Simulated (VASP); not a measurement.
# Gap of BiClO, level by level, part 3 of 5

Wanted: bands and gap of BiClO from one functional after another. LASPH is on for some levels and off for others; the table marks which. The start is a cell from a database of measured crystal structures.

VASP 6.6.1, plane waves and PAW; the level of theory is named at each step.

Still holding for the runs below: Spin-orbit coupling is off here; with elements this heavy it splits and shifts levels by tenths of an eV or more.

So far, least gap on mesh and path (eV): step 2 (bands, level LDA, k 4×4×2) 2.48; step 3 (bands, level PBEsol, k 4×4×2) 2.52; step 4 (bands, level r2SCAN, k 4×4×2) 3.03.

### 6. Bands with AM05, k 4×4×2

This step: AM05; plane waves and PAW (Bi_d, Cl, O) (VASP 6.6.1).

AM05 is built from the electron gas and the surface model, and does well on lattice constants.

Contents of INCAR:

```
SYSTEM = BiClO
PREC = Accurate
ENCUT = 520
EDIFF = 1E-06
NELM = 100
ISMEAR = 0
SIGMA = 0.02
LREAL = .FALSE.
ALGO = Normal
GGA = AM
NBANDS = 44
LORBIT = 11
LWAVE = .FALSE.
LCHARG = .FALSE.
KPAR = 4
NCORE = 2
```

Contents of POSCAR:

```
BiClO
1.0
    3.8855100000      0.0000000000      0.0000000000
    0.0000000000      3.8855100000      0.0000000000
    0.0000000000      0.0000000000      7.3489000000
Bi Cl O
2 2 2
Direct
    0.5000000000      0.0000000000      0.3290400000
    0.0000000000      0.5000000000      0.6709600000
    0.0000000000      0.5000000000      0.1472000000
    0.5000000000      0.0000000000      0.8528000000
    0.0000000000      0.0000000000      0.5000000000
    0.5000000000      0.5000000000      0.5000000000
```

Contents of KPOINTS:

```
Automatic mesh
0
Gamma
4 4 2
0 0 0
```

Contents of KPOINTS_OPT:

```
Line mode
16
Line-mode
Reciprocal
  0.00000000   0.00000000   0.00000000 GAMMA
  0.00000000   0.50000000   0.00000000 X

  0.00000000   0.50000000   0.00000000 X
  0.50000000   0.50000000   0.00000000 M

  0.50000000   0.50000000   0.00000000 M
  0.00000000   0.00000000   0.00000000 GAMMA

  0.00000000   0.00000000   0.00000000 GAMMA
  0.00000000   0.00000000   0.50000000 Z

  0.00000000   0.00000000   0.50000000 Z
  0.00000000   0.50000000   0.50000000 R

  0.00000000   0.50000000   0.50000000 R
  0.50000000   0.50000000   0.50000000 A

  0.50000000   0.50000000   0.50000000 A
  0.00000000   0.00000000   0.50000000 Z

  0.00000000   0.50000000   0.00000000 X
  0.00000000   0.50000000   0.50000000 R

  0.50000000   0.50000000   0.00000000 M
  0.50000000   0.50000000   0.50000000 A
```

The projector-augmented-wave data sets are Bi_d, Cl and O (PBE family, release 64).

Started as:

```sh
> mpirun -np 8 vasp_std
```

Numbers of over 12 decimals in the logs are rounded to 6 here.

Log:

```text
[... set-up lines as in an earlier step ...]
 entering main loop
       N       E                     dE             d eps       ncg     rms          rms(c)
DAV:   1     0.664401515084E+03    0.66440E+03   -0.26883E+04  1056   0.147E+03
DAV:   2     0.667698940847E+02   -0.59763E+03   -0.56128E+03  1088   0.426E+02
DAV:   3    -0.283855480214E+02   -0.95155E+02   -0.91989E+02  1240   0.168E+02
DAV:   4    -0.331280639642E+02   -0.47425E+01   -0.47125E+01  1272   0.392E+01
[...]
DAV:  12    -0.294108105955E+02   -0.18142E-04   -0.13684E-04  1224   0.812E-02    0.890E-03
DAV:  13    -0.294108121881E+02   -0.15926E-05   -0.15807E-05  1292   0.180E-02    0.445E-03
DAV:  14    -0.294108123816E+02   -0.19348E-06   -0.18980E-06   968   0.663E-03
   1 F= -.29410812E+02 E0= -.29410812E+02  d E =-.127907E-31
 Start KPOINTS_OPT (optional k-point list driver)
k-point batch [1-12\144]
       N       E                     dE             ncg
DAV:   1     0.378026870345E+04   -0.23806E+04     1056
DAV:   2    -0.323944408954E+04   -0.70197E+04     1072
DAV:   3    -0.436976458045E+04   -0.11303E+04     1212
DAV:   4    -0.442894742061E+04   -0.59183E+02     1288
DAV:   5    -0.443088691068E+04   -0.19395E+01     1388
DAV:   6    -0.443094197382E+04   -0.55063E-01     1376
DAV:   7    -0.443094530261E+04   -0.33288E-02     1548
DAV:   8    -0.443094531832E+04   -0.15712E-04     1300
DAV:   9    -0.443094531859E+04   -0.26791E-06      820
[...]
k-point batch [133-144\144]
       N       E                     dE             ncg
DAV:   1     0.352051229337E+04   -0.21145E+05     1064
DAV:   2    -0.341683258284E+04   -0.69373E+04     1064
DAV:   3    -0.450524593878E+04   -0.10884E+04     1264
DAV:   4    -0.455601015626E+04   -0.50764E+02     1276
DAV:   5    -0.455778483341E+04   -0.17747E+01     1584
DAV:   6    -0.455780704620E+04   -0.22213E-01     1408
DAV:   7    -0.455780763968E+04   -0.59348E-03     1584
DAV:   8    -0.455780764833E+04   -0.86471E-05     1360
DAV:   9    -0.455780764851E+04   -0.17946E-06      872
```

Run time: 44 s. Hardware: 8 MPI ranks of Intel Xeon 6975P-C (Granite Rapids), shared host; peak memory 1.6 GiB; 5.7 min of CPU time.

OUTCAR, selected parts (step 6):

```text
  Total        0.2879274      0.2879274      0.5942586      0.0000000      0.0000000      0.0000000
  in kB        4.1579113      4.1579113      8.5815873      0.0000000      0.0000000      0.0000000
  external PRESSURE =       5.6324700 kB  Pullay stress =       0.0000000 kB

 POSITION                                       TOTAL-FORCE (eV/Angst)
 -----------------------------------------------------------------------------------
      1.94276      0.00000      2.41808         0.000000     -0.000000     -0.075720
      0.00000      1.94276      4.93082        -0.000000     -0.000000      0.075720
      0.00000      1.94276      1.08176        -0.000000      0.000000      0.094212
      1.94276      0.00000      6.26714        -0.000000     -0.000000     -0.094212
      0.00000      0.00000      3.67445        -0.000000      0.000000      0.000000
      1.94276      1.94276      3.67445        -0.000000     -0.000000      0.000000
 -----------------------------------------------------------------------------------
    total drift:                                0.000000      0.000000      0.000000

  FREE ENERGIE OF THE ION-ELECTRON SYSTEM (eV)
  ---------------------------------------------------
  free  energy   TOTEN  =       -29.4108123816 eV

  energy  without entropy=      -29.4108123816  energy(sigma->0) =      -29.41081238

[... 2 parts as in an earlier step ...]

[... 1 further part left out ...]
[key lines of the parts left out:]
E-fermi :   4.8321
```

Electronic bands along the path, in eV, zero at the valence-band top; v1 is the highest filled band, c1 the lowest empty one:

```tsv
point	v4	v3	v2	v1	c1	c2	c3	c4
Γ	-1.06	-1.06	-0.99	-0.78	3.07	3.76	5.31	5.31
X	-0.92	-0.92	-0.09	-0.09	4.59	4.59	5.22	5.22
M	-0.72	-0.72	-0.66	-0.66	4.09	4.09	5.83	5.83
Γ	-1.06	-1.06	-0.99	-0.78	3.07	3.76	5.31	5.31
Z	-0.79	-0.79	-0.40	-0.39	2.58	2.95	5.32	5.32
R	-0.71	-0.71	-0.08	-0.08	4.39	4.39	5.30	5.30
A	-1.41	-1.41	-0.66	-0.66	4.48	4.48	6.06	6.06
Z	-0.79	-0.79	-0.40	-0.39	2.58	2.95	5.32	5.32
jump to X	-0.92	-0.92	-0.09	-0.09	4.59	4.59	5.22	5.22
R	-0.71	-0.71	-0.08	-0.08	4.39	4.39	5.30	5.30
jump to M	-0.72	-0.72	-0.66	-0.66	4.09	4.09	5.83	5.83
A	-1.41	-1.41	-0.66	-0.66	4.48	4.48	6.06	6.06
```

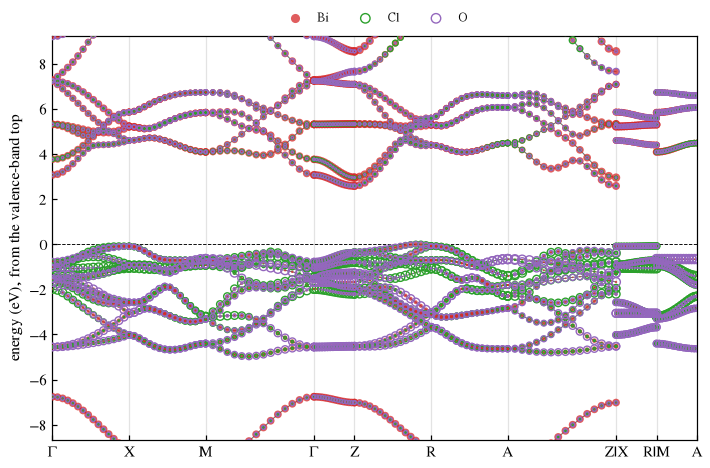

Electronic bands along the path; dots are coloured as in the legend, and their area grows with the weight.

The gap is 2.58 eV, indirect. Against LDA that is +0.10 eV; the cost is about the same.

### 7. Starting orbitals for the hybrid

This step: PBEsol; plane waves and PAW (Bi_d, Cl, O) (VASP 6.6.1).

A hybrid converges badly from random orbitals, so a cheap semilocal run writes a WAVECAR on the same mesh first.

Contents of INCAR:

```
SYSTEM = BiClO
PREC = Accurate
ENCUT = 520
EDIFF = 1E-05
NELM = 100
ISMEAR = 0
SIGMA = 0.02
LREAL = .FALSE.
ALGO = Normal
GGA = PS
NBANDS = 34
LORBIT = 11
LWAVE = .TRUE.
LCHARG = .FALSE.
KPAR = 4
NCORE = 2
```

POSCAR is that of step 6.

KPOINTS is that of step 6.

Started as:

```sh
> mpirun -np 8 vasp_std
```

Log:

```text
[... set-up lines as in an earlier step ...]
 entering main loop
       N       E                     dE             d eps       ncg     rms          rms(c)
DAV:   1     0.686881212371E+03    0.68688E+03   -0.28442E+04   816   0.192E+03
DAV:   2     0.716429683492E+02   -0.61524E+03   -0.59990E+03   872   0.520E+02
DAV:   3    -0.294469687947E+02   -0.10109E+03   -0.99320E+02  1012   0.208E+02
DAV:   4    -0.346105917898E+02   -0.51636E+01   -0.51157E+01   928   0.497E+01
DAV:   5    -0.348116391833E+02   -0.20105E+00   -0.20083E+00  1098   0.102E+01    0.118E+01
DAV:   6    -0.309868775112E+02    0.38248E+01   -0.15288E+01  1208   0.426E+01    0.522E+00
DAV:   7    -0.308862229965E+02    0.10065E+00   -0.29798E+00   874   0.967E+00    0.312E+00
DAV:   8    -0.308744507354E+02    0.11772E-01   -0.61296E-01   930   0.435E+00    0.131E+00
DAV:   9    -0.308589239798E+02    0.15527E-01   -0.73946E-02  1118   0.216E+00    0.463E-01
DAV:  10    -0.308593607687E+02   -0.43679E-03   -0.16949E-02   934   0.100E+00    0.103E-01
DAV:  11    -0.308594068864E+02   -0.46118E-04   -0.96543E-04  1064   0.220E-01    0.459E-02
DAV:  12    -0.308594391394E+02   -0.32253E-04   -0.15775E-04   926   0.813E-02    0.135E-02
DAV:  13    -0.308594389648E+02    0.17462E-06   -0.11902E-05   484   0.269E-02
   1 F= -.30859439E+02 E0= -.30859439E+02  d E =-.641089E-26
 writing wavefunctions
```

The job ended after 5.6 s (8 MPI ranks; peak memory 1.4 GiB).

From OUTCAR (step 7):

```text
   k-points           NKPTS =     12   k-points in BZ     NKDIM =     12   number of bands    NBANDS=     34

   NELECT =      56.0000    total number of electrons

 E-fermi :   4.7555

 k-point     1 :       0.0000    0.0000    0.0000
  band No.  band energies     occupation
    ...
     24       3.2242      2.00000
     25       3.6214      2.00000
     26       3.6214      2.00000
     27       3.6932      2.00000
     28       3.9086      2.00000
     29       7.7113      0.00000
     30       8.4186      0.00000
     31       9.9817      0.00000
     32       9.9817      0.00000
     33      11.8496      0.00000
    ...

  Total       -0.1616480     -0.1616480      0.0438506      0.0000000     -0.0000000      0.0000000
  in kB       -2.3343307     -2.3343307      0.6332393      0.0000000     -0.0000000      0.0000000
  external PRESSURE =      -1.3451407 kB  Pullay stress =       0.0000000 kB

 POSITION                                       TOTAL-FORCE (eV/Angst)
 -----------------------------------------------------------------------------------
      1.94276      0.00000      2.41808         0.000000      0.000000     -0.150471
      0.00000      1.94276      4.93082         0.000000      0.000000      0.150471
      0.00000      1.94276      1.08176         0.000000      0.000000      0.071718
      1.94276      0.00000      6.26714         0.000000      0.000000     -0.071718
      0.00000      0.00000      3.67445         0.000000      0.000000      0.000000
      1.94276      1.94276      3.67445         0.000000     -0.000000      0.000000
 -----------------------------------------------------------------------------------
    total drift:                                0.000000      0.000000      0.000000

  FREE ENERGIE OF THE ION-ELECTRON SYSTEM (eV)
  ---------------------------------------------------
  free  energy   TOTEN  =       -30.8594389648 eV

  energy  without entropy=      -30.8594389648  energy(sigma->0) =      -30.85943896

[... 8 parts as in an earlier step ...]

[... 8 further parts left out ...]
```

The gap is read on the k-mesh alone, so it is an upper bound where the band edges lie off the mesh.

A gap read on the k-mesh alone can miss the band edges.

This step gave:

| Property | Result |
| --- | --- |
| SCF cycles | 13 |
| bands | 34 |
| free energy (TOTEN) | -30.86 eV |
| Fermi energy | 4.755 eV |
| pressure | -0.1345 GPa |
| valence top at k | 0.5, 0, 0.5 |
| least direct gap at k | 0, 0, 0.5 |
| gap on the k-mesh | 2.604 eV |
| least direct gap on the k-mesh | 2.909 eV |

Force by atom:

```tsv
atom	x (eV/Å)	y (eV/Å)	z (eV/Å)	size
Bi1	0.000	0.000	-0.150	0.150
Bi2	0.000	0.000	0.150	0.150
Cl3	0.000	0.000	0.072	0.072
Cl4	0.000	0.000	-0.072	0.072
O5	0.000	0.000	0.000	0.000
O6	0.000	0.000	0.000	0.000
```

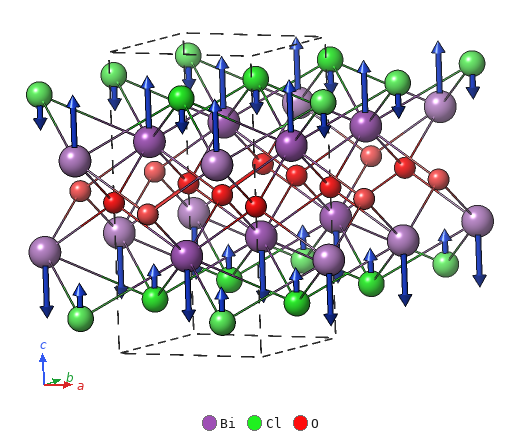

Force as arrows, the longest 0.150 eV/Å. 1×2×1 cells are drawn. Some periodic images of atoms are drawn too.

### 8. Bands with HSE06, k 4×4×2

This step: HSE06; plane waves and PAW (Bi_d, Cl, O) (VASP 6.6.1).

HSE06 mixes in a quarter of exact exchange at short range, at far higher cost; in semiconductors this cures much of the gap error, while metals seldom gain.

Contents of INCAR:

```
SYSTEM = BiClO
PREC = Accurate
ENCUT = 520
EDIFF = 1E-06
NELM = 100
ISMEAR = 0
SIGMA = 0.02
LREAL = .FALSE.
ALGO = Normal
LHFCALC = .TRUE.
AEXX = 0.25
GGA = PE
HFSCREEN = 0.2
LASPH = .TRUE.
NBANDS = 34
PRECFOCK = Fast
LORBIT = 11
LWAVE = .FALSE.
LCHARG = .FALSE.
KPAR = 4
```

POSCAR is that of step 7.

KPOINTS is that of step 7.

Changes to KPOINTS_OPT since step 6:

```diff
@@ -1,3 +1,3 @@
 Line mode
-16
+6
 Line-mode
```

The WAVECAR or CHGCAR of an earlier step is read.

Started as:

```sh
> mpirun -np 8 vasp_std
```

Log:

```text
[banner, memory and clock lines left out]
running    8 mpi-ranks, on    1 nodes
[...]
|                                                                             |
|           W    W    AA    RRRRR   N    N  II  N    N   GGGG   !!!           |
|           W    W   A  A   R    R  NN   N  II  NN   N  G    G  !!!           |
|           W    W  A    A  R    R  N N  N  II  N N  N  G       !!!           |
|           W WW W  AAAAAA  RRRRR   N  N N  II  N  N N  G  GGG   !            |
|           WW  WW  A    A  R   R   N   NN  II  N   NN  G    G                |
|           W    W  A    A  R    R  N    N  II  N    N   GGGG   !!!           |
|                                                                             |
|     For optimal performance we recommend to set                             |
|       NCORE = 2 up to number-of-cores-per-socket                            |
|     NCORE specifies how many cores store one orbital (NPAR=cpu/NCORE).      |
|     This setting can greatly improve the performance of VASP for DFT.       |
[...]
1 F= -.35946022E+02 E0= -.35946022E+02  d E =-.221601E-30
 Start KPOINTS_OPT (optional k-point list driver)
k-point batch [1-12\54]
       N       E                     dE             ncg
DAV:   1     0.389312986385E+04   -0.11488E+05      816
DAV:   2    -0.412405690012E+04   -0.80172E+04      848
DAV:   3    -0.550427750526E+04   -0.13802E+04      956
DAV:   4    -0.562066813229E+04   -0.11639E+03      960
DAV:   5    -0.562492202027E+04   -0.42539E+01     1094
DAV:   6    -0.562503370718E+04   -0.11169E+00     1100
DAV:   7    -0.562503659364E+04   -0.28865E-02     1168
DAV:   8    -0.562503665144E+04   -0.57798E-04      998
DAV:   9    -0.562503665223E+04   -0.78992E-06      662
[...]
k-point batch [49-54\54]
       N       E                     dE             ncg
DAV:   1     0.114213881218E+05   -0.10219E+05      416
DAV:   2     0.740309439362E+04   -0.40183E+04      448
DAV:   3     0.676419563000E+04   -0.63890E+03      484
DAV:   4     0.672051839520E+04   -0.43677E+02      456
DAV:   5     0.671899637156E+04   -0.15220E+01      536
DAV:   6     0.671895296675E+04   -0.43405E-01      572
DAV:   7     0.671895222088E+04   -0.74588E-03      540
DAV:   8     0.671895221080E+04   -0.10075E-04      546
DAV:   9     0.671895221062E+04   -0.18124E-06      330
```

Run time: 11 min. Hardware: 8 MPI ranks; peak memory 2.9 GiB; 90 min of CPU time.

From OUTCAR (step 8):

```text
 POSITION                                       TOTAL-FORCE (eV/Angst)
 -----------------------------------------------------------------------------------
      1.94276      0.00000      2.41808         0.000000      0.000000      0.182353
      0.00000      1.94276      4.93082        -0.000000      0.000000     -0.182353
      0.00000      1.94276      1.08176        -0.000000      0.000000      0.082956
      1.94276      0.00000      6.26714         0.000000      0.000000     -0.082956
      0.00000      0.00000      3.67445         0.000000      0.000000      0.000000
      1.94276      1.94276      3.67445         0.000000      0.000000      0.000000
 -----------------------------------------------------------------------------------
    total drift:                               -0.000001     -0.000004     -0.000001

  FREE ENERGIE OF THE ION-ELECTRON SYSTEM (eV)
  ---------------------------------------------------
  free  energy   TOTEN  =       -35.9460218853 eV

  energy  without entropy=      -35.9460218853  energy(sigma->0) =      -35.94602189

[... 1 part as in an earlier step ...]

[... 2 further parts left out ...]
[key lines of the parts left out:]
E-fermi :   4.1422
```

The k-mesh is coarse for exact exchange; levels may shift by about 0.1 eV on a finer one.

Electronic bands along the path, in eV, zero at the valence-band top; v1 is the highest filled band, c1 the lowest empty one:

```tsv
point	v4	v3	v2	v1	c1	c2	c3	c4
Γ	-1.32	-1.32	-1.20	-0.84	4.15	4.85	6.52	6.52
X	-1.20	-1.20	-0.10	-0.10	5.72	5.72	6.40	6.40
M	-0.99	-0.99	-0.93	-0.93	5.20	5.20	7.12	7.12
Γ	-1.32	-1.32	-1.20	-0.84	4.15	4.85	6.52	6.52
Z	-1.02	-1.02	-0.54	-0.54	3.62	4.07	6.55	6.55
R	-0.95	-0.95	-0.11	-0.11	5.50	5.50	6.49	6.49
A	-1.70	-1.70	-0.99	-0.99	5.59	5.59	7.38	7.38
Z	-1.02	-1.02	-0.54	-0.54	3.62	4.07	6.55	6.55
jump to X	-1.20	-1.20	-0.10	-0.10	5.72	5.72	6.40	6.40
R	-0.95	-0.95	-0.11	-0.11	5.50	5.50	6.49	6.49
jump to M	-0.99	-0.99	-0.93	-0.93	5.20	5.20	7.12	7.12
A	-1.70	-1.70	-0.99	-0.99	5.59	5.59	7.38	7.38
```

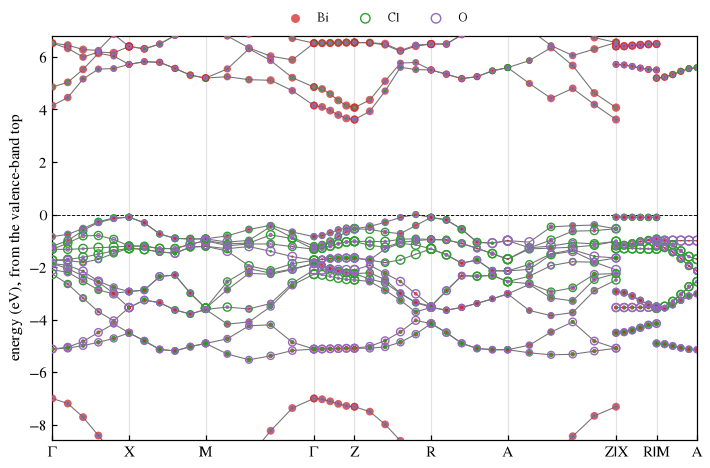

Electronic bands along the path; dots are coloured as in the legend, and their area grows with the weight.

The gap is 3.62 eV, indirect. Against LDA that is +1.14 eV; this run took 15 times the core time, on fewer points of the path.

(Part 3 of 5 ends here.)

[Lines on the potential files, build, host, timing and source positions are cut from VASP's logs without a mark.]

[Logs are printed without paths, hosts, clocks, repeated set-up lines and the standing remarks that a program may print on its own settings, such as how far it seeks lower states.]

[Hosts, paths, dates, database ids (printed as entryN), source tags and the programs' standing remarks are cut or masked in the printed files.]

[A measured line is paired with the nearest computed mode of its activity, which favours agreement.]

[In band tables of VASP the shares of atoms and orbitals are scaled to a sum of 1 inside the atoms' spheres.]
